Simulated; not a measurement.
# SiNi3: a trial structure relaxed

Where does SiNi3 go from the start given, structure reported for this formula (Pm-3m, No. 221)?

Program: an electronic-structure code. Level of theory: DFT r2SCAN, scalar-relativistic, plane waves, PAW. These are calculated values, not measurements.

1 further run of the same task is left out (it didn't finish).

**1. The starting structure**

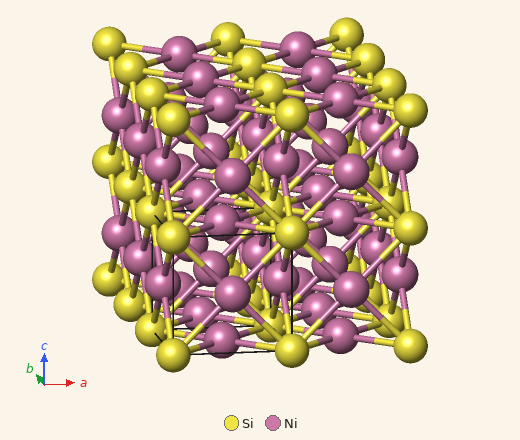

The starting structure, seen slightly off an axis (silicon yellow, nickel pink). 2×3×2 cells are drawn. Atoms on the faces are drawn again on the opposite ones.

As a file:

```
Si Ni
1.0
     3.55110    0.00000    0.00000
     0.00000    3.55110    0.00000
     0.00000    0.00000    3.55110
Si Ni
1 3
Direct
  0.00000 0.00000 0.00000
  0.00000 0.50000 0.50000
  0.50000 0.00000 0.50000
  0.50000 0.50000 0.00000
```

**2. A first look at the start**

The input, input.yaml:

```yaml
crystal:
  lattice:
    - [3.5511, 0.0, 0.0]
    - [0.0, 3.5511, 0.0]
    - [0.0, 0.0, 3.5511]
  atoms:
    - { symbol: Si, position: [0.0, 0.0, 0.0] }
    - { symbol: Ni, position: [0.0, 0.5, 0.5], spin: 2.0 }
    - { symbol: Ni, position: [0.5, 0.0, 0.5], spin: 2.0 }
    - { symbol: Ni, position: [0.5, 0.5, 0.0], spin: 2.0 }
basis:
  ecutwfc: 500
kpoints:
  mp_grid: { grid: [6, 6, 6] }
hamiltonian:
  xc: r2scan
scf:
  occupations: { method: gaussian, width: 0.1 }
  lower_state_search: "off"
output:
  forces: true
  stress: true
  eigenvalues: true
  populations: true
magnetization:
  spin_polarized: true
```

Started as:

```bash
dft run input.yaml --threads 1 --pin off --max-ram 3072MiB --backend cpu --events-out ev --progress --plain --runs-dir out
```

Log (excerpt; [...] marks lines left out):

```text
[...]
this state was not tested for a lower state beside it, because the mixer in use, unlike msr1, does not test its closes by its own steps (another_mixer; see scf.mixing.algorithm and scf.lower_state_search)
SCF converged after 36 iterations
Magnetization: -0.0003 μB (28.9999 up, 29.0001 down)
Absolute magnetization: 0.0004 μB (∫|ρ↑−ρ↓|, with the PAW one-centre terms)
Spin contamination: 0.0000 ħ² per cell (⟨S²⟩ above its minimum at these occupations)
Per-site moments (μB) at R_I (Å): [(1.679225760736194e-5, 1.035790342402014), (-0.00011027755461838887, 1.035790342402014), (-0.00011027755461855108, 1.035790342402014), (-0.00011027755461797686, 1.035790342402014)]
[...]
--- Forces (eV/Å), atoms counted from 1 ---
  atom   1  Si    -0.00000000    -0.00000000    -0.00000000
  atom   2  Ni     0.00000000     0.00000000     0.00000000
  atom   3  Ni     0.00000000    -0.00000000     0.00000000
  atom   4  Ni     0.00000000    -0.00000000     0.00000000
[...]
--- Stress (GPa, compression-positive) ---
      -14.871764       0.000000       0.000000
        0.000000     -14.871764       0.000000
        0.000000       0.000000     -14.871764
  P = ⅓ Tr σ = -14.8718 GPa (-148.718 kbar)
--- Band table (eV; the first three rows and the last of 40) ---
[...]
--- Löwdin populations: 4 sites ---
  site symbol       q [e]    m [muB]
     0     Si      4.4159     0.0000
     1     Ni     17.6321    -0.0001
     2     Ni     17.6321    -0.0001
     3     Ni     17.6321    -0.0001
  spilling = 0.011858 (of n_electrons = 58.000000)
```

Run time: 15 s. Hardware: 1 thread of AMD EPYC 9R45 (Zen 5), shared host; peak memory 0.48 GiB.

By site:

```
atom  Löwdin electrons
 Si1              4.42
 Ni2             17.63
 Ni3             17.63
 Ni4             17.63
```

The Löwdin counts miss 0.69 of the 58 electrons, which the atomic orbitals do not span, so they are no charges.

From the probe: pressure -14.9 GPa, largest force 0.00 eV/Å, gap on this mesh none (metal). With stress or forces this large, a rough relaxation on a coarse mesh goes ahead of the careful one.

(Continued in part 2 of 3.)
